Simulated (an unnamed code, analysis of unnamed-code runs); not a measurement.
# V_O (F centre) (0) in a 54-atom cell of MgO (Fm-3m), part 2 of 2

Wanted: the geometry of V_O (F centre) at charge 0 in MgO (Fm-3m), and the states that it brings. We take a cell of 54 host atoms with 1 O taken out.

unnamed code; plane-wave PAW DFT, PBEsol; relaxation and single points of a defect supercell.

So far: The starting structure; Geometry, PBEsol.

## 3. Levels and charges at this geometry

Level of this step: plane-wave PAW DFT, PBEsol; single point of a neutral defect supercell on the structure relaxed with PBEsol (unnamed code).

This run also reports how far each state near the gap is spread.

q0.point/input.yaml reads:

```yaml
crystal:
  checkpoint: "../q0.relax_smeared.run"
  host: checkpoint
basis:
  ecutwfc: 420
  xc_grid: 2
hamiltonian:
  xc: pbesol
kpoints:
  mp_grid: { grid: [1, 1, 1] }
scf:
  occupations: { method: fermi_dirac, width: 0.01 }
  max_iter: 80
output:
  forces: true
  eigenvalues: true
  charged_corrections:
    epsilon: 3.25
    static_epsilon: 10.37
    defect_position: [0.5, 0.5, 0.5]
  eigenstates: { localisation: true }
  populations: true
  band_densities: [{ bands: [v1, v1] }, { bands: [c1, c1] }]
  write_density: true
  write_potential: true
  volumetric_format: npy
checkpoint:
  read: "../q0.relax_smeared.run"
  write: "../q0.point.run"
  compress: false
  write_wavefunctions: false
  write_every: 100000
```

The run is started by

```
$ dft run input.yaml --threads 4 --pin off --max-ram 7536MiB --backend cpu --events-out ev --progress --plain --runs-dir out
```

Numbers of over 12 decimals in the logs are rounded to 6 here.

Log:

```text
[...]
Warning: at least one further symmetry operation maps every atom of the structure, as the run holds it, onto an atom to within 1.42e-5 (fractional), and is not used: to satisfy it, and what else the atoms miss by up to 2.00e-5, twice [...]
crystal.checkpoint: the structure is that of <dir>, a `relax` run, at its step 4: its result, under pbesol at a charge of 0 e; 53 atoms read, 0 with a starting moment; crystal.structure_sha256 for this input is
[...]
Crystal: 53 atoms, lattice volume = 505.257 Å³
Basis set: ecut = 420 eV, 9841 PW (Γ), exchange–correlation on 120×120×120 points (8 copies of the dense FFT grid, shifted against one another)
Bands: 266, of which v1, the nominal top of the filled ones, is band 213 counted from 1 (212 counted from 0)
Symmetry: 1 space group operations
[...]
k-points: 1
[...]
SCF iter   1: F=—  HF=-66281.837122 eV  |F-HF|=—  |Δ(HF+E_count)|=         —  Δρ=4.86e-6  dr2=8.34e-8  ethr=6.19e-11  ⟨swp⟩=4.0  Hψ=654  notcnv=0
[...]
SCF iter   2: F=-66281.837122 eV  HF=-66281.837122 eV  |F-HF|=1.02e-10  |Δ(HF+E_count)|=   1.89e-8  Δρ=1.43e-6  dr2=8.39e-9  ethr=1.96e-11  ⟨swp⟩=7.0  Hψ=1330  notcnv=0
SCF 1 converged in 2 iterations: F = -66281.837122 eV  dr2 = 8.39e-9
[...]
SCF converged after 2 iterations
Free energy (F): -66281.837122 eV
[...]
Internal energy: -66281.837122 eV  (E = F + TS)
E sigma→0 (E₀):  -66281.837122 eV
Fermi energy:    11.486127 eV
[...]
--- Forces (eV/Å), atoms counted from 1 ---
  atom   1  Mg    -0.00033196     0.00027158    -0.00026457
  atom   2  O     -0.00018386    -0.00022468    -0.00006449
  [... 9 atoms left out ...]
  atom  12  O     -0.00028018     0.00000987     0.00032366
  [... 3 atoms left out ...]
  atom  16  O      0.00003218    -0.00013220     0.00035482
  [... 11 atoms left out ...]
  atom  28  Mg    -0.00001546    -0.00007888    -0.00040906
  [... 2 atoms left out ...]
  atom  31  O      0.00009721     0.00017919    -0.00028978
  atom  32  Mg     0.00041505    -0.00045333    -0.00002572
  atom  33  O     -0.00034155    -0.00028967    -0.00010326
  atom  34  Mg     0.00015445     0.00011689    -0.00073547
  [... 9 atoms left out ...]
  atom  44  Mg    -0.00017559     0.00039946    -0.00000796
  [... 1 atom left out ...]
  atom  46  Mg    -0.00010809    -0.00035838    -0.00015934
  [... 3 atoms left out ...]
  atom  50  Mg    -0.00009135     0.00021778    -0.00000249
  [... 3 atoms left out ...]
  max |Σ_I F_I| component: 6.05e-5 eV/Å
--- Band table (eV) ---
[...]
--- Löwdin populations: 53 sites ---
  site symbol       q [e]
     0     Mg      8.4754
     1      O      7.3792
  [... 9 atoms left out ...]
    11      O      7.3831
  [... 3 atoms left out ...]
    15      O      7.3831
  [... 11 atoms left out ...]
    27     Mg      8.6293
  [... 2 atoms left out ...]
    30      O      7.3831
    31     Mg      8.6293
    32      O      7.3831
    33     Mg      8.6293
  [... 9 atoms left out ...]
    43     Mg      8.6293
  [... 1 atom left out ...]
    45     Mg      8.6293
  [... 3 atoms left out ...]
    49     Mg      8.6293
  [... 3 atoms left out ...]
  spilling = 0.009941 (of n_electrons = 426.000000)
--- Band densities, each state counted as filled ---
  window                                       electrons  max residual (eV)  cut levels
  bands: [v1, v1]                               2.000000             1.5e-9           0
  bands: [c1, c1]                               2.000000             4.1e-5           0
```

Elapsed: 2.6 s, on 4 threads of Intel Xeon Platinum 8488C (Sapphire Rapids), shared host; peak memory 0.72 GiB.

States next to the filling edge at the first k-point, on the run's own zero (eigenstates.tsv). The participation number counts the atoms that a state is spread over, of 53; bands count from 0.

| spin | band | energy (eV) | occupation | participation | largest share on | share |
| --- | --- | --- | --- | --- | --- | --- |
| both | 207 | 7.419 | 2.00 | 15.2 | O8 | 0.13 |
| both | 208 | 7.419 | 2.00 | 15.3 | O53 | 0.12 |
| both | 209 | 7.848 | 2.00 | 27.4 | O20 | 0.05 |
| both | 210 | 7.848 | 2.00 | 27.5 | O4 | 0.05 |
| both | 211 | 7.848 | 2.00 | 27.6 | O8 | 0.05 |
| both | 212 | 9.958 | 2.00 | 13.0 | Mg28 | 0.11 |
| both | 213 | 13.014 | 0.00 | 51.6 | Mg1 | 0.02 |
| both | 214 | 14.701 | 0.00 | 18.7 | Mg28 | 0.12 |
| both | 215 | 14.701 | 0.00 | 17.9 | Mg32 | 0.13 |
| both | 216 | 14.702 | 0.00 | 18.6 | Mg34 | 0.12 |
| both | 217 | 15.417 | 0.00 | 36.3 | O4 | 0.04 |

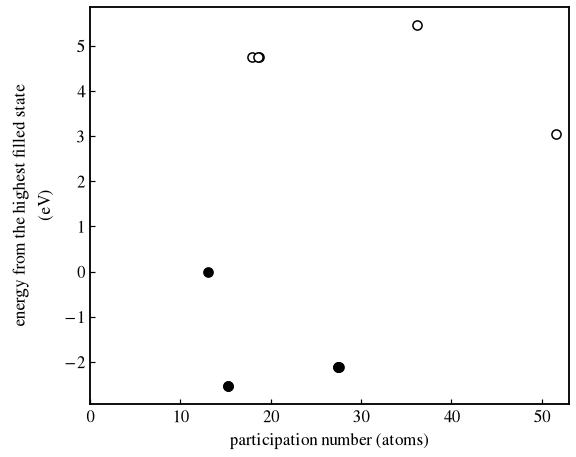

States next to the filling edge at the first k-point: energy against spread. Filled marks are occupied, open marks empty.

Under PBEsol at the zone centre alone, the highest filled state is spread over 13 of 53 atoms, and the lowest empty one, 3.06 eV above it, is spread over 52 of 53 atoms.

Valence electrons by atom (Löwdin), nearest atoms first, with the excess over far atoms of the same element, which can also hold differences between inequivalent host sites (the log counts sites from 0):

```
atom  distance from the centre (Å)  electrons  excess
Mg34                          2.13      8.629   0.152
Mg32                          2.13      8.629   0.152
Mg50                          2.13      8.629   0.152
Mg28                          2.13      8.629   0.152
Mg46                          2.14      8.629   0.152
Mg44                          2.14      8.629   0.152
 O16                          2.98      7.383   0.001
 O33                          2.98      7.383   0.001
```

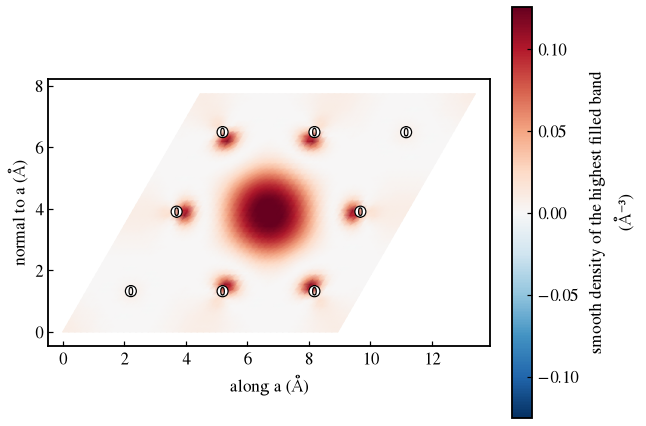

Smooth density of the highest filled band in the ac plane at fractional y = 0.500, through the centre, with atoms of O within 0.45 Å of it.

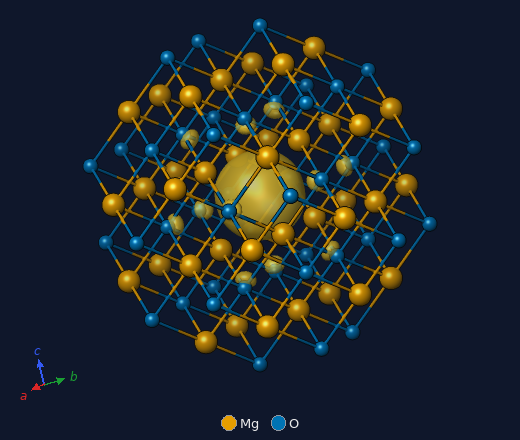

Surface of smooth density of the highest filled band = 0.049 Å⁻³, which holds about 50 % of the integral of its size. Atoms within 5.5 Å of the centre are drawn.

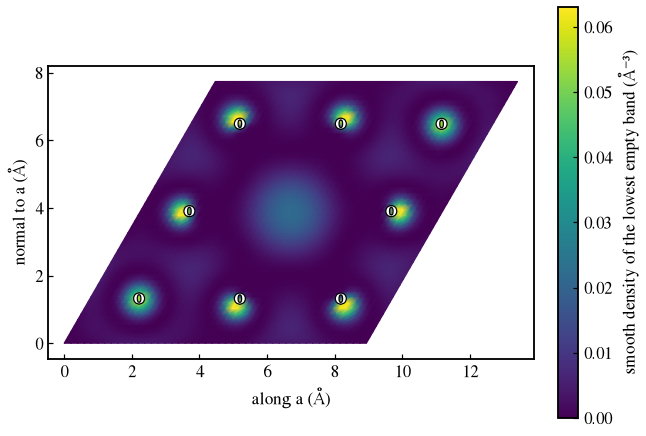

Smooth density of the lowest empty band in the ac plane at fractional y = 0.500, through the centre, with atoms of O within 0.45 Å of it.

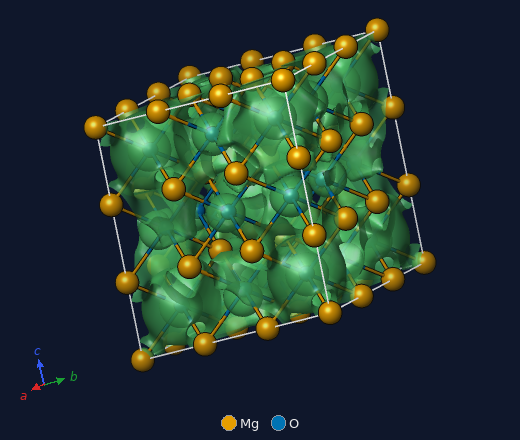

Surface of smooth density of the lowest empty band = 0.0041 Å⁻³, which holds about 70 % of the integral of its size. Bonds to atoms that aren't drawn are left out.

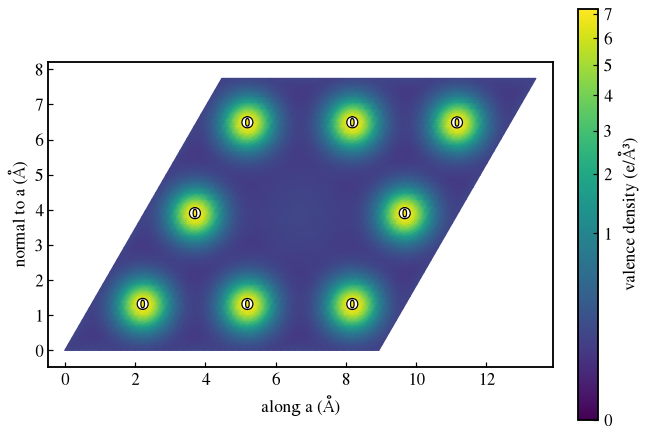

Valence density in the ac plane at fractional y = 0.500, through the centre, with atoms of O within 0.45 Å of it. It is the smooth field of the valence electrons, not physical close to the nuclei. The colour scale is stretched toward low values.

From the caveats of place-levels on the PBEsol run of this state at the zone centre alone, each cut to its opening words:

- charge 0: its only k-point is the zone centre, where a defect's energies can be off by tenths of an eV or more
- charge 0: its alignment with the host at atomic sites is doubtful: the cell is too small to show whether the defect's potential has decayed: take a larger one

## 4. What came out

```json
{
  "charge": "0",
  "total moment": "none, the run has no spin polarisation",
  "energy gained in the first finished relaxation of this state as set up": "0.78 eV, from the randomly displaced start",
  "largest displacement from the ideal sites": "0.02 Å",
  "atoms nearest to the centre": "Mg 2.13, Mg 2.13, Mg 2.13, Mg 2.13, Mg 2.14, Mg 2.14 Å",
  "highest filled state at the first k-point": "spread over 13 of 53 atoms",
  "lowest empty state at the first k-point": "3.06 eV above it, spread over 52 of 53 atoms"
}
```

What this shows: At charge 0 the cell relaxes by 0.78 eV from its start (a figure that depends in part on that start) in its first finished relaxation; after the last one (PBEsol) atoms stand up to 0.02 Å from the ideal sites; at the first k-point the highest filled state is spread over 13 of 53 atoms and the lowest empty one lies 3.06 eV above it. place-levels (PBEsol) holds charge 0 at 0 μB, and puts (+1/0) at 2.05 eV above the valence top, with a gap of 4.57 eV. The energy fell by 0.784 eV from the randomly displaced start; against the sites as typed, Mg46 ends farthest off, by 0.02 Å, once the mean shift is taken out. Limits: sampling at the zone centre alone can move energies of charged and open-shell states by tenths of an eV or more in cells of this size; the images are only 8.9 Å apart; PBEsol makes the gap too small and tends to spread out bound carriers.

[Logs are printed without paths, hosts, clocks, repeated set-up lines and the standing remarks that a program may print on its own settings, such as how far it seeks lower states.]

[Hosts, paths, dates, database ids (printed as entryN), source tags and the programs' standing remarks are cut or masked in the printed files.]

[A defect's name tells the site on which it was built; relaxed atoms can leave that site.]

[For some hosts the program warned that the k-mesh of the response run may be too coarse for force constants and the static dielectric constant; such warnings are not shown here.]
